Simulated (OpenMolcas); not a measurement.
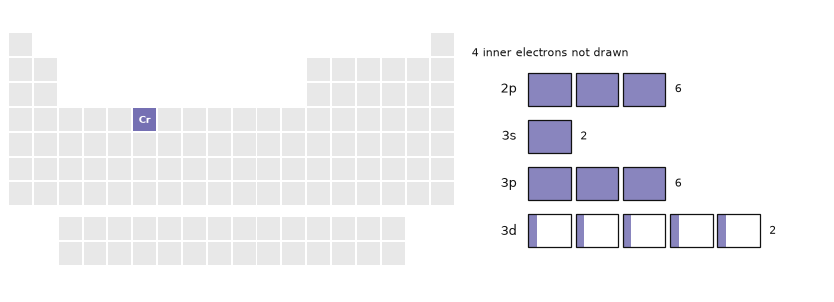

Left, the place of chromium in the periodic table; right, the outer shells of the leading configuration of the lowest level: a box for each of the 2l + 1 orbitals, shaded by the share of the shell that is filled, with the electron count at the right.

**Multiconfigurational calculation for Cr⁴⁺**

Cr⁴⁺, among 4 point charges of −2 e at 1.95 Å, square (D4h), whose field is part of the energies. Computed at this level: state-averaged SS-CASPT2, IPEA shift 0.25, imaginary shift 0.1 hartree, closed shells 3s 3p correlated, active space 2 electrons in the shell 3d, basis ANO-RCC-VDZP, DKH2 scalar Hamiltonian, spin-orbit coupling by RASSI with atomic mean-field integrals (OpenMolcas).

### The input
```
&GATEWAY
Coord
1

Cr 0.0 0.0 0.0
Basis=ANO-RCC-VDZP
Group=XYZ
NoMove
AngMom=0.0 0.0 0.0
AMFI
XField
2 Angstrom 0
1.950000 0.000000 0.000000 -2.000000
0.000000 1.950000 0.000000 -2.000000
&SEWARD
&RASSCF
FileOrb=start.orb
Symmetry=1
Spin=3
nActEl=2 0 0
Inactive=3 6
Ras2=5 0
CIRoot=10 10 1
SDav=10
CIMx=300
Iter=120 100
PrWF=0.3
OrbListing=Nothing
MaxOrb=0
>>> COPY $Project.JobIph JOB001
&RASSCF
FileOrb=start.orb
Symmetry=1
Spin=1
nActEl=2 0 0
Inactive=3 6
Ras2=5 0
CIRoot=15 15 1
SDav=15
CIMx=300
Iter=120 100
PrWF=0.3
OrbListing=Nothing
MaxOrb=0
>>> COPY $Project.JobIph JOB002
&RASSI
NrOfJobIphs=2 10 15
1 2 3 4 5 6 7 8 9 10
1 2 3 4 5 6 7 8 9 10 11 12 13 14 15
IphNames
JOB001
JOB002
EJob
SpinOrbit
DIPRint=1.0
SOCoupling=1000.0
Subsets=2
Property=9
'ANGMOM' 1 'ANGMOM' 2 'ANGMOM' 3 'MLTPL  1' 1 'MLTPL  1' 2 'MLTPL  1' 3
'AMFI' 1 'AMFI' 2 'AMFI' 3
SOProperty=3
'ANGMOM' 1 'ANGMOM' 2 'ANGMOM' 3
>>> COPY JOB001 $Project.JobIph
&CASPT2
Multistate=10 1 2 3 4 5 6 7 8 9 10
NoMult
Frozen=2 3
IPEA=0.25
Imaginary=0.1
MaxIter=60
WThr=0.0 0.3 0.05
PrWF=0.5
NoMix
>>> COPY JOB002 $Project.JobIph
&CASPT2
Multistate=15 1 2 3 4 5 6 7 8 9 10 11 12 13 14 15
NoMult
Frozen=2 3
IPEA=0.25
Imaginary=0.1
MaxIter=60
WThr=0.0 0.3 0.05
PrWF=0.5
NoMix
```

The file start.orb holds starting orbitals from an earlier step. A driver script formed the levels outside the program, from RASSI's spin-orbit matrix and the CASPT2 energies (for multi-state variants, the effective Hamiltonian), averaged over the components of each term or state. The log and the time are those of the CASPT2 step.

Hardware: 1 thread of Intel Xeon (Sapphire Rapids), 10 GiB of memory available, shared host.

Command:
```bash
OMP_NUM_THREADS=1 MOLCAS_MEM=1689 MOLCAS_PROJECT=a pymolcas a.inp > a.log  # once for each step of the input, in one work folder
```

### Log (extracts)
```
--- CASPT2 ---
Orbital specifications:
      -----------------------

      Symmetry species                           1   2
                                                ag  au
      Frozen orbitals                            2   3
      Inactive orbitals                          1   3
      Active orbitals                            5   0
      Secondary orbitals                         7  13
      Deleted orbitals                           0   0
      Number of basis functions                 15  19
Type of calculation                        SS-CASPT2
      Fock operator                              state-specific
      IPEA shift                                 0.25
      Real shift                                 0.00
      Imaginary shift                            0.10
      The input orbitals will be transformed to quasi-canonical
Reference energy:       -1054.7090488502
      E2 (Non-variational):      -0.2287850137
      Shift correction:          -0.0000626369
      E2 (Variational):          -0.2288476506
      Total energy:           -1054.9378965009
      Residual norm:              0.0000000879
      Reference weight:           0.96483
      Contributions to the CASPT2 correlation energy
      Active & Virtual Only:         -0.0035118515
      One Inactive Excited:          -0.0772948405
      Two Inactive Excited:          -0.1479783217
Reference energy:       -1054.7047759175
      E2 (Non-variational):      -0.2301985933
      Shift correction:          -0.0000644557
      E2 (Variational):          -0.2302630490
      Total energy:           -1054.9350389665
      Residual norm:              0.0000002793
      Reference weight:           0.96435
      Contributions to the CASPT2 correlation energy
      Active & Virtual Only:         -0.0038301869
      One Inactive Excited:          -0.0777783357
      Two Inactive Excited:          -0.1485900708
::    CASPT2 Root  1     Total energy:  -1054.93789650
::    CASPT2 Root  2     Total energy:  -1054.93503897
::    CASPT2 Root  3     Total energy:  -1054.93503896
::    CASPT2 Root  4     Total energy:  -1054.91975530
::    CASPT2 Root  5     Total energy:  -1054.90392394
::    CASPT2 Root  6     Total energy:  -1054.90708425
::    CASPT2 Root  7     Total energy:  -1054.90708425
::    CASPT2 Root  8     Total energy:  -1054.85453840
::    CASPT2 Root  9     Total energy:  -1054.85453839
::    CASPT2 Root 10     Total energy:  -1054.79371021
--- CASPT2 ---
Orbital specifications:
      -----------------------

      Symmetry species                           1   2
                                                ag  au
      Frozen orbitals                            2   3
      Inactive orbitals                          1   3
      Active orbitals                            5   0
      Secondary orbitals                         7  13
      Deleted orbitals                           0   0
      Number of basis functions                 15  19
Type of calculation                        SS-CASPT2
      Fock operator                              state-specific
      IPEA shift                                 0.25
      Real shift                                 0.00
      Imaginary shift                            0.10
      The input orbitals will be transformed to quasi-canonical
Reference energy:       -1054.6350199473
      E2 (Non-variational):      -0.2343104333
      Shift correction:          -0.0000640621
      E2 (Variational):          -0.2343744954
      Total energy:           -1054.8693944427
      Residual norm:              0.0000000698
      Reference weight:           0.96414
      Contributions to the CASPT2 correlation energy
      Active & Virtual Only:         -0.0065310896
      One Inactive Excited:          -0.0768542076
      Two Inactive Excited:          -0.1509251362
Reference energy:       -1054.6338832084
      E2 (Non-variational):      -0.2410054477
      Shift correction:          -0.0000724722
      E2 (Variational):          -0.2410779199
      Total energy:           -1054.8749611283
      Residual norm:              0.0000001628
      Reference weight:           0.96170
      Contributions to the CASPT2 correlation energy
      Active & Virtual Only:         -0.0077910723
      One Inactive Excited:          -0.0778629470
      Two Inactive Excited:          -0.1553514284
::    CASPT2 Root  1     Total energy:  -1054.86939444
::    CASPT2 Root  2     Total energy:  -1054.87496113
::    CASPT2 Root  3     Total energy:  -1054.87071420
::    CASPT2 Root  4     Total energy:  -1054.87071224
::    CASPT2 Root  5     Total energy:  -1054.87061049
::    CASPT2 Root  6     Total energy:  -1054.83828072
::    CASPT2 Root  7     Total energy:  -1054.83114152
::    CASPT2 Root  8     Total energy:  -1054.83114152
::    CASPT2 Root  9     Total energy:  -1054.82928922
::    CASPT2 Root 10     Total energy:  -1054.81427841
::    CASPT2 Root 11     Total energy:  -1054.79878817
::    CASPT2 Root 12     Total energy:  -1054.79878816
::    CASPT2 Root 13     Total energy:  -1054.75358626
::    CASPT2 Root 14     Total energy:  -1054.75210568
::    CASPT2 Root 15     Total energy:  -1054.65958312
```

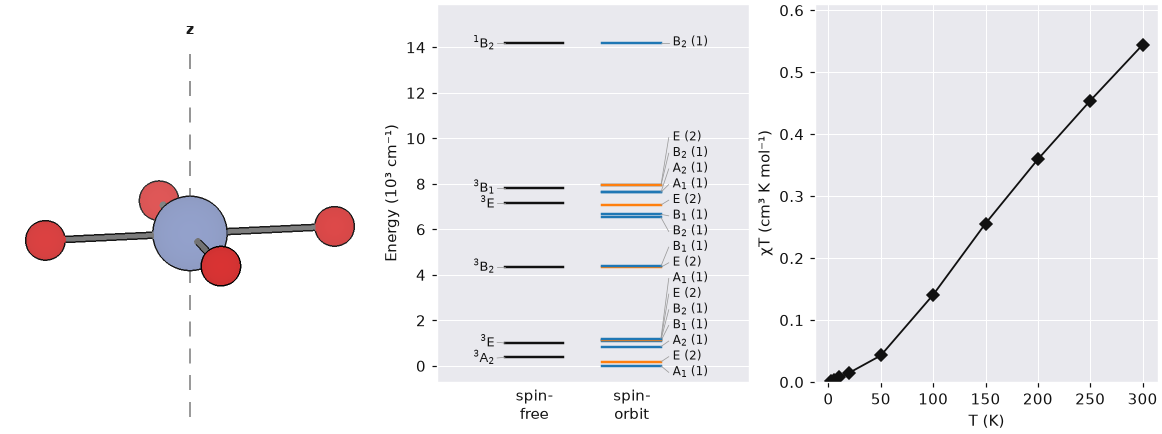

Cr⁴⁺ (3d²) among 4 point charges of −2 e at 1.95 Å, arranged as: square (D4h), with its levels and susceptibility. Labels give the representation in O, Td, D4 or D3 as the site allows (double group for half-integer spin) where it could be assigned and, in brackets, the degeneracy; spin-free states, where drawn, share the zero of the spin-orbit levels. Powder susceptibility by Van Vleck's formula. The ground level is A₁, non-degenerate, 100 % from states of spin multiplicity 3. The next level lies at 179 cm⁻¹ (E). The lowest spin-free state is ³A₂, from the free-ion F term; of the same spin there follow at 627 cm⁻¹ (³E), 3,980 cm⁻¹ (³B₂) and 6,760 cm⁻¹ (³E) above it. χT is close to 0 cm³ K mol⁻¹ at 2 K and 0.544 at 300 K, an effective moment of 2.09 μB.

### Results in brief

- outcome: converged
- energy of the lowest spin-free term: −1054.93790 hartree
- energy of the lowest spin-orbit level: −1054.93962 hartree
- CASPT2 correlation energy: −0.2288 hartree
- largest spread among components of a term: 0.4 cm⁻¹
- lowest reference weight: 0.956
- wall time: 1.4 s

### Notes

Limits: point charges lack covalency, field too small at true ligand charges.
